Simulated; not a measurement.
## BaTiO$_{3}$: single-point calculation

- system: BaTiO$_{3}$ (R3m, 5 atoms in the cell)
- method: DFT, PBE, plane waves, PAW, no spin polarisation

The structure derives from an entry of the Crystallography Open Database.

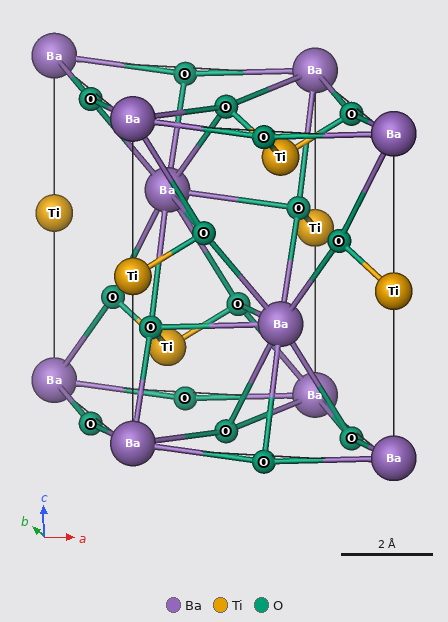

*The input geometry (ball-and-stick view of the cell 3 times as large as that of the calculation, set on its symmetry axes, seen slightly off an axis). An atom can appear more than once, as a periodic image.*

**Input**
```yaml
crystal:
  lattice:
    - [2.9416827152, 1.6983813075, 2.4552505325]
    - [-2.9416827152, 1.6983813075, 2.4552505325]
    - [0.0, -3.3967626149, 2.4552505325]
  atoms:
    - { symbol: Ba, position: [0.0140312093, 0.0140312093, 0.0140312093] }
    - { symbol: Ti, position: [0.5289878218, 0.5289878218, 0.5289878218] }
    - { symbol: O, position: [0.4850518934, 0.4850518934, 0.9655771822] }
    - { symbol: O, position: [0.4850518934, 0.9655771822, 0.4850518934] }
    - { symbol: O, position: [0.9655771822, 0.4850518934, 0.4850518934] }
basis:
  ecutwfc: 420
kpoints:
  mp_grid: { grid: [6, 6, 6], shift: [0.5, 0.5, 0.5] }
hamiltonian:
  xc: pbe
scf:
  occupations: { method: gaussian, width: 0.02 }
  eigensolver: { kind: davidson }
output:
  forces: true
  eigenvalues: true
  stress: true
```

Launch command:
```bash
dft run input.yaml --threads 1 --pin off --max-ram 2560MiB --backend cpu --events-out ev --progress --plain --runs-dir out
```

**What the program printed**
```
Engine: dft, aarch64-unknown-linux-gnu
Pseudopotentials: kind: paw
Pseudopotential: Ba, paw, valence charge 10, recommended cutoff 420 eV (normal), Ba.paw
Pseudopotential: Ti, paw, valence charge 12, recommended cutoff 420 eV (normal), Ti.paw
Pseudopotential: O, paw, valence charge 6, recommended cutoff 420 eV (normal), O.paw
Functional definition: PBE
  parameter kappa = 0.804
  parameter beta = 0.06672455060314922
  exchange = pbe_x(kappa = kappa, mu = beta*pi^2/3)
  correlation = pbe_c(beta = beta)
Crystal: 5 atoms, lattice volume = 73.600 Å³
Basis set: ecut = 420 eV, 1407 PW (Γ), exchange–correlation on 60×60×60 points (8 copies of the dense FFT grid, shifted against one another)
Bands: 25, of which v1, the nominal top of the filled ones, is band 20 counted from 1 (19 counted from 0)
Symmetry: 6 space group operations
Space group: R3m (ITA 160), of the structure as read, at distance tolerance 4.2e-5 Å
k-points: 28 of 216 (time reversal used)
Non-local potential: Ba, projectors of the file, l = 0: 3, l = 1: 2, l = 2: 2, l = 3: 2
Non-local potential: Ti, projectors of the file, l = 0: 3, l = 1: 2, l = 2: 3, l = 3: 1
Non-local potential: O, projectors of the file, l = 0: 2, l = 1: 2, l = 2: 1
PAW form: soft (Blöchl's): semilocal exchange-correlation on the pseudo side does not see the compensation charge
PAW one-centre angular grid: Ba, 194 points (default); XC on 64 Gauss nodes
PAW one-centre angular grid: Ti, 590 points (default); XC on 64 Gauss nodes
PAW one-centre angular grid: O, 110 points (default); XC on 64 Gauss nodes
Initial density: superposition of atomic densities (neutral atoms: chi_scale 0, normalization atom), corrected by the library's trained network
Initial wavefunctions: pseudopotential atomic-orbital guess
Functional: x = pbe(κ = 0.804, μ = 0.2195149727645171), c = pbe(β = 0.06672455060314922)
SCF iter   1: F=—  HF=-10159.478553 eV  |F-HF|=—  |Δ(HF+E_count)|=         —  Δρ=1.53e-3  dr2=8.61e-4  ethr=1.77e-3  ⟨swp⟩=7.4  Hψ=3327  notcnv=0
preconditioner: auto → Resta (q_TF=auto, 2.465 Å⁻¹)  ε∞=5.8  [insulator: Δε(μ)=3.162 eV  Ē_g=10.831 eV  σ=0.020 eV  W_gap=1.00  n_scr=18 (ndim 8)  ℏωp=23.7 eV  f_vac=0.001  D(μ)=0.00/eV (n_scr^D=0)  ε∞_Penn≈5.8]
SCF iter   2: F=—  HF=-10159.480496 eV  |F-HF|=—  |Δ(HF+E_count)|=   1.94e-3  Δρ=7.86e-4  dr2=2.28e-4  ethr=2.15e-6  ⟨swp⟩=6.2  Hψ=2945  notcnv=0  defer=74
SCF iter   3: F=—  HF=-10159.480751 eV  |F-HF|=—  |Δ(HF+E_count)|=   2.55e-4  Δρ=2.80e-4  dr2=5.34e-5  ethr=5.70e-7  ⟨swp⟩=3.8  Hψ=1542  notcnv=0  defer=20
automatic band count: iteration 3 solves 24 bands in place of 25: the levels show a gap, and the empty bands left out lie too high to hold charge; the band table lists the bands solved (type scf.n_extra_bands for more)
SCF iter   4: F=—  HF=-10159.480874 eV  |F-HF|=—  |Δ(HF+E_count)|=   1.23e-4  Δρ=8.73e-5  dr2=5.76e-6  ethr=1.33e-7  ⟨swp⟩=3.2  Hψ=1438  notcnv=0  defer=6
iter 5 solved again at ethr=2.57e-10 eV; its pass at ethr=1.44e-8 eV (dr2=1.03e-7 eV) is discarded
iter 5 did not close the SCF: its close was put off for the readings that it lacked (scf_convergence_deferred on its scf_iter line)
SCF iter   5: F=-10159.480875 eV  HF=-10159.480875 eV  |F-HF|=6.30e-8  |Δ(HF+E_count)|=   1.06e-6  Δρ=1.70e-5  dr2=9.85e-8  ethr=2.57e-10  ⟨swp⟩=4.6  Hψ=3786  notcnv=0
SCF iter   6: F=-10159.480875 eV  HF=-10159.480875 eV  |F-HF|=1.42e-9  |Δ(HF+E_count)|=   7.98e-8  Δρ=5.05e-6  dr2=1.57e-8  ethr=2.46e-10  ⟨swp⟩=3.0  Hψ=1665  notcnv=0
SCF 1 converged in 6 iterations: F = -10159.480875 eV  dr2 = 1.57e-8
  Residual-converged pass: ⟨swp⟩=3.0  Hψ=1705  notcnv=0  max |occ|·‖R‖ = 6.1e-6 eV (tolerance 6.7e-6 eV)  dr2=1.88e-8  dr2_onsite=1.26e-9  max |Δocc| = 0.0e0
  greatest PAW one-centre occupation: 0.999 electrons in one spin orbital (limit 2), on the Ti atom at site 1 (counted from 0), in its partial waves of l = 0
```

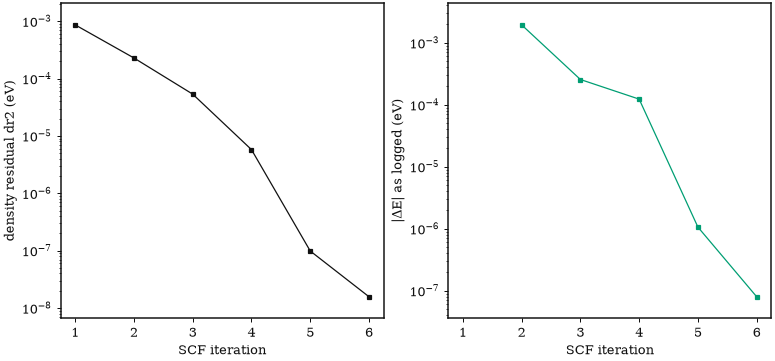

*Convergence of the self-consistent field: density residual dr2 and size of the energy change against the SCF iteration.*

The residual falls at every step.

```
SCF converged after 6 iterations
Free energy (F): -10159.480875 eV
Harris-Foulkes:  -10159.480875 eV  (|F-HF|=1.42e-9)
Internal energy: -10159.480875 eV  (E = F + TS)
E sigma→0 (E₀):  -10159.480875 eV
Fermi energy:    9.856542 eV
--- Per-component energies (eV) ---
  E_band       = -211.989268
  E_kinetic    = 963.541563
  E_local      = -2349.511795  (includes V_loc(G=0)·N_el)
  E_nonlocal   = 204.089162
  E_hartree    = 910.943071
  E_xc         = -489.016747
  E_vxc        = -542.685079  (∫ρ·V_xc dr)
  E_paw        = -6744.511254  (= ΣΔE_a)
  E_vpaw       = -309.320682  (= ΣTr[D̂ρ^β])
  E_aug_tail   = 0.007295  (compensation charges beyond the density's cutoff)
  E_ewald      = -2655.022169
  E_smearing   = -0.000000  (= −TS)
  E_closure    = 0.000000  (closes the sum)
  Σ components = -10159.480875   (vs F -10159.480875, Δ=0.00e0)
--- Forces (eV/Å), atoms counted from 1 ---
  atom   1  Ba     0.00000000    -0.00000000    -0.00164450
  atom   2  Ti     0.00000000    -0.00000000    -0.00098948
  atom   3  O     -0.00000000     0.00224771     0.00086599
  atom   4  O      0.00194657    -0.00112385     0.00086599
  atom   5  O     -0.00194657    -0.00112385     0.00086599
  max |Σ_I F_I| component: 3.60e-5 eV/Å
--- Stress (GPa, compression-positive) ---
       -6.399804       0.000000       0.000000
        0.000000      -6.399804       0.000000
        0.000000       0.000000      -6.329745
  P = ⅓ Tr σ = -6.3765 GPa (-63.765 kbar)
--- Band table (eV; the first three rows and the last of 28) ---
  k-point 0: bands = ["-47.7234", "-24.0168", "-24.0113", "-24.0113", "-16.6683", "-8.0276", "-7.4175", "-7.4175", "-1.8108", "-1.8108", "-1.7549", "6.1359", "6.2685", "6.2685", "6.6790", "6.6790", "7.1187", "7.5113", "7.5113", "7.5703", "11.5679", "11.5679", "11.7276", "13.2765"]
  k-point 1: bands = ["-47.7232", "-24.0254", "-24.0138", "-24.0108", "-16.6452", "-8.0166", "-7.4080", "-7.4042", "-1.7954", "-1.7862", "-1.6882", "5.6127", "6.1843", "6.2090", "6.3944", "6.4362", "6.8835", "7.3018", "7.5310", "7.5507", "11.5926", "11.8560", "11.9010", "13.2654"]
  k-point 2: bands = ["-47.7230", "-24.0367", "-24.0137", "-24.0104", "-16.6213", "-8.0473", "-7.3914", "-7.3550", "-1.7767", "-1.7078", "-1.6648", "5.0837", "5.9968", "6.0883", "6.1952", "6.3514", "6.9530", "7.0775", "7.3327", "7.4540", "11.6741", "12.0846", "12.3028", "13.2233"]
  k-point 27: bands = ["-47.7223", "-24.0375", "-24.0322", "-24.0321", "-16.5538", "-7.4452", "-7.3941", "-7.3526", "-2.2050", "-2.1955", "-2.0840", "4.6663", "5.4258", "5.4387", "5.8805", "6.0503", "6.1838", "8.1418", "8.1710", "8.2334", "12.2216", "12.6331", "12.6380", "14.3455"]
```

**Results in brief**

| quantity | value |
| --- | --- |
| outcome | converged |
| space group (tolerance 0.01 Å) | R3m (160) |
| electrons treated | 40 |
| free energy | −10159.4809 eV |
| Fermi energy | 9.857 eV |
| gap on the k-point mesh | 3.15 eV |
| pressure | −6.38 GPa |
| largest force (length of the vector) | 0.002 eV/Å |
| hardware | 1 thread of Arm Neoverse V1, 24 GiB of memory available, shared host |
| wall time | 9.5 s |
| peak memory | 0.32 GiB |

**Remarks**

Settings chosen away from the usual ones: kpoints.mp_grid.shift set to [0.5, 0.5, 0.5]; scf.eigensolver.kind set to davidson. The cell is under a tension of 6.4 GPa at this level, so it is not at its equilibrium volume.
